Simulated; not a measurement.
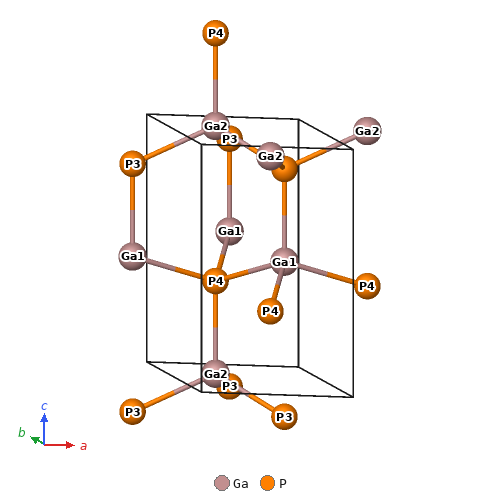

The system is GaP (P6_3mc, No. 186; 4 atoms in the cell); the picture shows the reference structure. The cell is strained homogeneously, by one strain along x and y and another along z, with fractional coordinates fixed (x along [1 0 0], z along [0 0 1] of the conventional cell). First axis: strain along x and y. Second axis: strain along z. The scan uses a 5 × 5 grid. Energies are in meV/atom, from the lowest grid point. The reference cell is the one listed in the database, not relaxed at this level. Theory: DFT LDA, scalar-relativistic, plane waves, PAW. Settings: cutoff 420 eV, k-mesh 12×12×4 in the order of the run's cell vectors, gaussian smearing 0.05 eV, no spin polarisation.

Its coordinates:

```
CELL_PARAMETERS angstrom
3.84172 0.00000 0.00000
-1.92086 3.32703 0.00000
0.00000 0.00000 6.33293
ATOMIC_POSITIONS crystal
Ga 0.66667 0.33333 0.50005
Ga 0.33333 0.66667 0.00005
P 0.66667 0.33333 0.87395
P 0.33333 0.66667 0.37395
```

Range: strain along x and y from −8 to 8 %; strain along z from −8 to 8 %.

What landscape does the calculation give?

Answer. The lowest grid point is at strain along x and y = 0 %, strain along z = 0 %. The bottom of the well lies between grid points, at about strain along x and y = −1 %, strain along z = −1 %, about 5.5 meV/atom lower on the interpolated surface. No other kind of well shows on this grid. The highest grid point, strain along x and y = −8 %, strain along z = −8 %, lies 302 meV/atom above the lowest. Round the minimum the two coordinates are weakly coupled (coupling 0.13 in units of the two stiffnesses).

```tsv
strain along z ↓, strain along x and y →	−8	−4	0	4	8
8	222	96	91	168	300
4	183	45	32	104	233
0	173	22	0	67	192
−4	206	41	10	69	190
−8	302	122	80	132	245
```

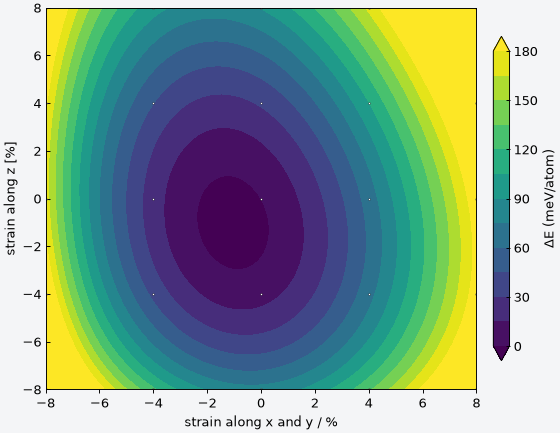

The picture shows filled contours, dots at the grid points, one colour for all values above the top of the scale. Between grid points the surface is interpolated.
